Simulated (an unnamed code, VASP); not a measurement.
**Cross-check of BiBrO between VASP and the unnamed code**

One calculation is typed for both programs; each brings its own data sets and cutoff. How far apart do they land?

Program: the unnamed code. Level of theory: plane waves, with VASP 6.6.1 beside it; band structure at PBEsol, spin-orbit coupling. Results are calculated unless marked as measured.

The database entry behind the starting cell differs from later determinations by our own check (0.1 to 0.3 % short, probably kX units), so it need not match the best structure at ambient conditions.

### Step 1. Set-up

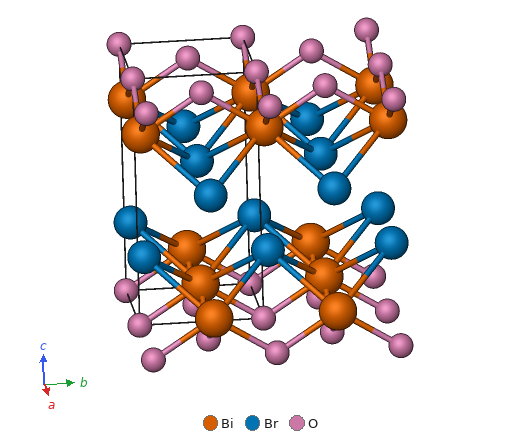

Start, viewed slightly off an axis; bismuth orange, bromine blue, oxygen pink. 2×2×1 cells are drawn. Some periodic images of atoms are drawn too.

### Step 2. VASP: band structure, PBEsol, spin-orbit coupling

Levels along a path test the potential and the projectors away from the mesh points.

Lines of VASP's logs that name or quote its potential files are left out.

Contents of INCAR:

```
SYSTEM = BiBrO
PREC = Accurate
ENCUT = 520
EDIFF = 1E-06
NELM = 100
ISMEAR = 0
SIGMA = 0.02
LREAL = .FALSE.
ALGO = Normal
GGA = PS
LNONCOLLINEAR = .TRUE.
MAGMOM = 0 0 0 0 0 0 0 0 0 0 0 0 0 0 0 0 0 0
NBANDS = 68
GGA_COMPAT = .FALSE.
LASPH = .TRUE.
LSORBIT = .TRUE.
LORBIT = 11
LWAVE = .FALSE.
LCHARG = .FALSE.
KPAR = 4
NCORE = 2
```

Contents of POSCAR:

```
BiBrO
1.0
    3.9160000000      0.0000000000      0.0000000000
    0.0000000000      3.9160000000      0.0000000000
    0.0000000000      0.0000000000      8.0770000000
Bi Br O
2 2 2
Direct
    0.0000000000      0.5000000000      0.1540000000
    0.5000000000      0.0000000000      0.8460000000
    0.0000000000      0.5000000000      0.6530000000
    0.5000000000      0.0000000000      0.3470000000
    0.0000000000      0.0000000000      0.0000000000
    0.5000000000      0.5000000000      0.0000000000
```

Contents of KPOINTS:

```
Automatic mesh
0
Gamma
4 4 2
0 0 0
```

Contents of KPOINTS_OPT:

```
Line mode
16
Line-mode
Reciprocal
  0.00000000   0.00000000   0.00000000 GAMMA
  0.00000000   0.50000000   0.00000000 X

  0.00000000   0.50000000   0.00000000 X
  0.50000000   0.50000000   0.00000000 M

  0.50000000   0.50000000   0.00000000 M
  0.00000000   0.00000000   0.00000000 GAMMA

  0.00000000   0.00000000   0.00000000 GAMMA
  0.00000000   0.00000000   0.50000000 Z

  0.00000000   0.00000000   0.50000000 Z
  0.00000000   0.50000000   0.50000000 R

  0.00000000   0.50000000   0.50000000 R
  0.50000000   0.50000000   0.50000000 A

  0.50000000   0.50000000   0.50000000 A
  0.00000000   0.00000000   0.50000000 Z

  0.00000000   0.50000000   0.00000000 X
  0.00000000   0.50000000   0.50000000 R

  0.50000000   0.50000000   0.00000000 M
  0.50000000   0.50000000   0.50000000 A
```

Potentials, in the order of the species: Bi_d, Br and O (PBE family, release 64).

Command:

```console
> mpirun -np 8 vasp_ncl
```

Numbers of over 12 decimals in the logs are rounded to 6 here.

What it wrote:

```text
[banner, memory and clock lines left out]
running    8 mpi-ranks, on    1 nodes
 distrk:  each k-point on    2 cores,    4 groups
 distr:  one band on    2 cores,    1 groups

 POSCAR found type information on POSCAR BiBrO
 POSCAR found :  3 types and       6 ions
|                                                                             |
|               ----> ADVICE to this user running VASP <----                  |
|                                                                             |
|     You enforced a specific xc type in the INCAR file but a different       |
|     [... a line on the potential file left out ...]
|     I HOPE YOU KNOW WHAT YOU ARE DOING!                                     |
|                                                                             |

 LDA part: xc-table for (Slater+PW92), standard interpolation
 POSCAR, INCAR and KPOINTS ok, starting setup
 FFT: planning ... GRIDC
 FFT: planning ... GRID_SOFT
 FFT: planning ... GRID
 WAVECAR not read
 entering main loop
       N       E                     dE             d eps       ncg     rms          rms(c)
DAV:   1     0.712460916387E+03    0.71246E+03   -0.26405E+04  1632   0.184E+03
DAV:   2     0.988886028710E+02   -0.61357E+03   -0.59199E+03  1688   0.504E+02
DAV:   3    -0.244590030682E+02   -0.12335E+03   -0.11656E+03  1928   0.227E+02
DAV:   4    -0.339777784084E+02   -0.95188E+01   -0.92687E+01  1912   0.624E+01
DAV:   5    -0.343930087621E+02   -0.41523E+00   -0.41190E+00  2128   0.133E+01    0.115E+01
DAV:   6    -0.308992830634E+02    0.34937E+01   -0.12628E+01  2456   0.416E+01    0.492E+00
DAV:   7    -0.308190461943E+02    0.80237E-01   -0.28227E+00  1780   0.105E+01    0.316E+00
DAV:   8    -0.308182513800E+02    0.79481E-03   -0.65761E-01  1984   0.454E+00    0.124E+00
DAV:   9    -0.308038404150E+02    0.14411E-01   -0.42952E-02  2168   0.228E+00    0.485E-01
DAV:  10    -0.308041620344E+02   -0.32162E-03   -0.14649E-02  1832   0.979E-01    0.183E-01
DAV:  11    -0.308044534405E+02   -0.29141E-03   -0.21632E-03  2320   0.310E-01    0.811E-02
DAV:  12    -0.308044721713E+02   -0.18731E-04   -0.33811E-04  2200   0.167E-01    0.315E-02
DAV:  13    -0.308044678332E+02    0.43381E-05   -0.58785E-05  1984   0.757E-02    0.651E-03
DAV:  14    -0.308044687622E+02   -0.92892E-06   -0.89569E-06  1688   0.178E-02
   1 F= -.30804469E+02 E0= -.30804469E+02  d E =-.557208E-32  mag=    -0.0000    -0.0000    -0.0000
 Start KPOINTS_OPT (optional k-point list driver)
k-point batch [1-12\144]
       N       E                     dE             ncg
DAV:   1     0.394303605978E+04   -0.36443E+03     1632
DAV:   2    -0.336231039888E+04   -0.73053E+04     1688
DAV:   3    -0.481484018315E+04   -0.14525E+04     1920
DAV:   4    -0.493185536042E+04   -0.11702E+03     1920
DAV:   5    -0.493717914388E+04   -0.53238E+01     2128
DAV:   6    -0.493733785686E+04   -0.15871E+00     2152
DAV:   7    -0.493734407084E+04   -0.62140E-02     2432
DAV:   8    -0.493734417384E+04   -0.10300E-03     2168
DAV:   9    -0.493734417683E+04   -0.29902E-05     1792
DAV:  10    -0.493734417697E+04   -0.13874E-06     1184
[...]
k-point batch [133-144\144]
       N       E                     dE             ncg
DAV:   1     0.366015212281E+04   -0.20098E+05     1632
DAV:   2    -0.367564159081E+04   -0.73358E+04     1728
DAV:   3    -0.499091071678E+04   -0.13153E+04     1944
DAV:   4    -0.508181887216E+04   -0.90908E+02     1880
DAV:   5    -0.508575331554E+04   -0.39344E+01     2100
DAV:   6    -0.508589200593E+04   -0.13869E+00     2120
DAV:   7    -0.508589671014E+04   -0.47042E-02     2364
DAV:   8    -0.508589677918E+04   -0.69044E-04     2208
DAV:   9    -0.508589678122E+04   -0.20350E-05     1668
DAV:  10    -0.508589678133E+04   -0.11290E-06     1128
```

OUTCAR, selected parts (step 2):

```text
ion  position               nearest neighbor table
   1  0.000  0.500  0.154-   5 2.32   6 2.32   5 2.32   6 2.32   4 3.18   4 3.18   4 3.18   4 3.18
                             2 3.72   2 3.72   2 3.72   2 3.72
   2  0.500  0.000  0.846-   5 2.32   6 2.32   6 2.32   5 2.32   3 3.18   3 3.18   3 3.18   3 3.18
                             1 3.72   1 3.72   1 3.72   1 3.72
   3  0.000  0.500  0.653-   2 3.18   2 3.18   2 3.18   2 3.18
   4  0.500  0.000  0.347-   1 3.18   1 3.18   1 3.18   1 3.18
   5  0.000  0.000  0.000-   1 2.32   2 2.32   1 2.32   2 2.32
   6  0.500  0.500  0.000-   1 2.32   2 2.32   2 2.32   1 2.32

  LATTYP: Found a simple tetragonal cell.
 ALAT       =     3.9160000000
 C/A-ratio  =     2.0625638407

 Subroutine GETGRP returns: Found 16 space group operations
 (whereof  8 operations were pure point group operations)

The static configuration has the point symmetry D_2d.
 The point group associated with its full space group is D_4h.

 Found     12 irreducible k-points:

   k-points           NKPTS =     12   k-points in BZ     NKDIM =     12   number of bands    NBANDS=     68

   dimension x,y,z NGX =    30 NGY =   30 NGZ =   60
   dimension x,y,z NGXF=    60 NGYF=   60 NGZF=  120

   ENCUT  =  520.0 eV  38.22 Ry    6.18 a.u.   7.28  7.28 15.02*2*pi/ulx,y,z

   NELECT =      56.0000    total number of electrons

 k-points in reciprocal lattice and weights: Automatic mesh
   0.00000000  0.00000000  0.00000000       0.031
   0.25000000  0.00000000  0.00000000       0.125
   0.50000000  0.00000000  0.00000000       0.062
   0.25000000  0.25000000  0.00000000       0.125
   0.50000000  0.25000000  0.00000000       0.125
   0.50000000  0.50000000  0.00000000       0.031
   0.00000000  0.00000000  0.50000000       0.031
   0.25000000  0.00000000  0.50000000       0.125
   0.50000000  0.00000000  0.50000000       0.062
   0.25000000  0.25000000  0.50000000       0.125
   0.50000000  0.25000000  0.50000000       0.125
   0.50000000  0.50000000  0.50000000       0.031

 average (electrostatic) potential at core
       1-105.5445       2-105.5445       3 -59.9003       4 -59.9003       5 -70.2137
       6 -70.2137

 E-fermi :   4.2128

 k-point     1 :       0.0000    0.0000    0.0000
  band No.  band energies     occupation
    ...
     52       3.2054      1.00000
     53       3.5039      1.00000
     54       3.5039      1.00000
     55       3.5497      1.00000
     56       3.5497      1.00000
     57       6.1799      0.00000
     58       6.1799      0.00000
     59       6.7365      0.00000
     60       6.7365      0.00000
     61       8.7981      0.00000
    ...

 k-point     2 :       0.2500    0.0000    0.0000
  band No.  band energies     occupation
    ...
     52       3.5954      1.00000
     53       3.8222      1.00000
     54       3.8222      1.00000
     55       4.0259      1.00000
     56       4.0259      1.00000
     57       7.1063      0.00000
     58       7.1063      0.00000
     59       7.5735      0.00000
     60       7.5735      0.00000
     61       8.7371      0.00000
    ...

 k-point     3 :       0.5000    0.0000    0.0000
  band No.  band energies     occupation
    ...
     52       3.5601      1.00000
     53       4.0140      1.00000
     54       4.0140      1.00000
     55       4.0140      1.00000
     56       4.0140      1.00000
     57       7.6787      0.00000
     58       7.6787      0.00000
     59       7.6787      0.00000
     60       7.6787      0.00000
     61       9.1310      0.00000
    ...

  Total        0.2176614      0.2176614      0.4821377      0.0000000     -0.0000000      0.0000000
  in kB        2.8155064      2.8155064      6.2365757      0.0000000     -0.0000000      0.0000000
  external PRESSURE =       3.9558628 kB  Pullay stress =       0.0000000 kB

  energy-cutoff  :      520.00
  volume of cell :      123.86
      direct lattice vectors                 reciprocal lattice vectors
     3.916000000  0.000000000  0.000000000     0.255362615  0.000000000  0.000000000
     0.000000000  3.916000000  0.000000000     0.000000000  0.255362615  0.000000000
     0.000000000  0.000000000  8.077000000     0.000000000  0.000000000  0.123808345

 POSITION                                       TOTAL-FORCE (eV/Angst)
 -----------------------------------------------------------------------------------
      0.00000      1.95800      1.24386         0.000000      0.000000      0.312024
      1.95800      0.00000      6.83314        -0.000000     -0.000000     -0.312024
      0.00000      1.95800      5.27428        -0.000000      0.000000      0.127606
      1.95800      0.00000      2.80272        -0.000000      0.000000     -0.127606
      0.00000      0.00000      0.00000        -0.000000      0.000000      0.000000
      1.95800      1.95800      0.00000        -0.000000     -0.000000      0.000000
 -----------------------------------------------------------------------------------
    total drift:                                0.000000      0.000000      0.000000

  FREE ENERGIE OF THE ION-ELECTRON SYSTEM (eV)
  ---------------------------------------------------
  free  energy   TOTEN  =       -30.8044687622 eV

  energy  without entropy=      -30.8044687622  energy(sigma->0) =      -30.80446876

 Spin-Orbit-Coupling matrix elements
 Ion:    1  E_soc:     -1.0211368
 Ion:    2  E_soc:     -1.0211368
 Ion:    3  E_soc:     -0.0550998
 Ion:    4  E_soc:     -0.0550998
 Ion:    5  E_soc:     -0.0007606
 Ion:    6  E_soc:     -0.0007606

 total charge
# of ion       s       p       d       tot
------------------------------------------
    1        1.633   0.878  10.017  12.529
    2        1.633   0.878  10.017  12.529
    3        1.609   3.212   0.012   4.833
    4        1.609   3.212   0.012   4.833
    5        1.575   3.385   0.000   4.960
    6        1.575   3.385   0.000   4.960
--------------------------------------------------
tot          9.636  14.950  20.058  44.644

 magnetization (x)
# of ion       s       p       d       tot
------------------------------------------
    1       -0.000   0.000   0.000  -0.000
    2        0.000   0.000   0.000   0.000
    3        0.000   0.000   0.000   0.000
    4        0.000   0.000   0.000   0.000
    5        0.000   0.000   0.000   0.000
    6        0.000   0.000   0.000   0.000
--------------------------------------------------
tot          0.000   0.000   0.000   0.000

 magnetization (y)
# of ion       s       p       d       tot
------------------------------------------
    1        0.000   0.000   0.000   0.000
    2        0.000   0.000   0.000   0.000
    3        0.000   0.000   0.000   0.000
    4        0.000   0.000   0.000   0.000
    5        0.000   0.000   0.000   0.000
    6       -0.000   0.000   0.000  -0.000
--------------------------------------------------
tot          0.000   0.000   0.000   0.000

 magnetization (z)
# of ion       s       p       d       tot
------------------------------------------
    1        0.000   0.000   0.000   0.000
    2        0.000   0.000   0.000   0.000
    3        0.000   0.000   0.000   0.000
    4        0.000   0.000   0.000   0.000
    5       -0.000   0.000   0.000  -0.000
    6       -0.000  -0.000   0.000  -0.000
--------------------------------------------------
tot          0.000   0.000   0.000   0.000

[... 3 further parts left out ...]
```

The run ends at a pressure of 0.40 GPa, with forces up to 0.31 eV/Å.

(Part 1 of 2 ends here.)

[Lines on the potential files, build, host, timing and source positions are cut from VASP's logs without a mark.]

[Logs are printed without paths, hosts, clocks, repeated set-up lines and the standing remarks that a program may print on its own settings, such as how far it seeks lower states.]

[Hosts, paths, dates, database ids (printed as entryN), source tags and the programs' standing remarks are cut or masked in the printed files.]
